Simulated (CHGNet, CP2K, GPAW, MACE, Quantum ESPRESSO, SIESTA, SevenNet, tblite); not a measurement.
**Other levels on Zhiqinite (Fddd), TiSi2 (72 atoms)**

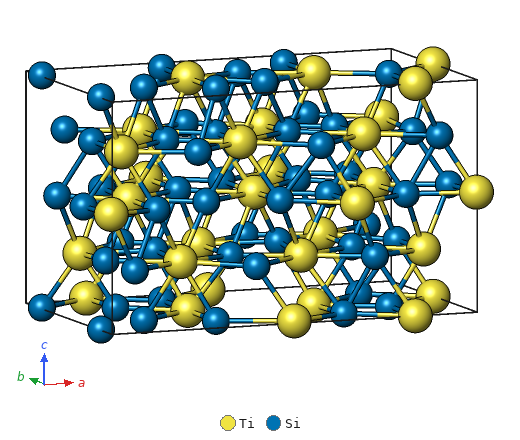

The cell (titanium yellow, silicon blue). Bonds to atoms that aren't drawn are left out. Some periodic images of atoms are drawn too.

The cell holds 72 atoms: 24 Ti and 48 Si. Its edges and angles: a = 14.319 Å, b = 8.236 Å, c = 8.523 Å, α = 90.0°, β = 90.0°, γ = 90.0°. It derives from TiSi2 (Fddd), repeated 3×1×1. TiSi2, space group Fddd, structure from the Crystallography Open Database, 3 x 1 x 1 conventional cells; every coordinate displaced by a Gaussian of 0.06 Å. Then every atom was moved at random, 0.02 Å r.m.s. a Cartesian component.

Geometry: as built.

The reference, a calculation:

```
method                 : Kohn-Sham DFT, PBE, SSSP efficiency 1.3.0 pseudopotentials, plane waves (Quantum ESPRESSO 7.5); sssp-pbe-1.3.0-efficiency, cutoffs 45/360 Ry, Γ point
r.m.s. force component : 0.7773 eV/Å
longest force          : 2.919 eV/Å
pressure               : 4.218 GPa
time                   : 2.4 min on 4 MPI ranks of Arm Neoverse V2, shared host
CPU time               : 9.4 min
```

Runs, in no order:
A. SIESTA PBE, DZP, shift 0.04 Ry, mesh 500 Ry: Kohn-Sham DFT, PBE, PseudoDojo 0.4.1 norm-conserving pseudopotentials (converted to PSML), numerical atomic orbitals (DZP), diagonalisation
B. SIESTA PBE, SZP, shift 0.01 Ry, mesh 500 Ry: Kohn-Sham DFT, PBE, PseudoDojo 0.4.1 norm-conserving pseudopotentials (converted to PSML), numerical atomic orbitals (SZP), diagonalisation
C. SIESTA PBE, TZP, shift 0.01 Ry, mesh 500 Ry: Kohn-Sham DFT, PBE, PseudoDojo 0.4.1 norm-conserving pseudopotentials (converted to PSML), numerical atomic orbitals (TZP), diagonalisation
D. QE PBE, sssp-1.3.0-efficiency, 45/360 Ry, cg: Kohn-Sham DFT, PBE, SSSP efficiency 1.3.0 pseudopotentials, plane waves
E. CP2K PBE, DZVP-MOLOPT-SR, 800/50 Ry, diagonalisation: Kohn-Sham DFT, PBE, GTH-PBE pseudopotentials, Gaussian and plane waves, DZVP-MOLOPT-SR-GTH, diagonalisation

The database entry behind the starting cell is an old determination (1939), so it need not match the best structure at ambient conditions.

**Question.** Rank the runs by how far their forces lie from the reference's, least first.

D, E, C, A, B.

| run | Δ force, r.m.s. (meV/Å) | share of r.m.s. force (%) | CPU time |
| --- | --- | --- | --- |
| D. QE PBE, sssp-1.3.0-efficiency, 45/360 Ry, cg | 0.394 | 0.0507 | 30 min |
| E. CP2K PBE, DZVP-MOLOPT-SR, 800/50 Ry, diagonalisation | 14.1 | 1.81 | – |
| C. SIESTA PBE, TZP, shift 0.01 Ry, mesh 500 Ry | 30.6 | 3.94 | – |
| A. SIESTA PBE, DZP, shift 0.04 Ry, mesh 500 Ry | 56.3 | 7.24 | – |
| B. SIESTA PBE, SZP, shift 0.01 Ry, mesh 500 Ry | 106 | 13.6 | – |

The electronic-structure runs sample only Γ, in a cell whose shortest periodic width is 8 Å, which is coarse for a cell with partly filled levels.

[Logs are printed without paths, hosts, clocks, repeated set-up lines and the standing remarks that a program may print on its own settings, such as how far it seeks lower states.]

[Hosts, paths, dates, database ids (printed as entryN), source tags and the programs' standing remarks are cut or masked in the printed files.]
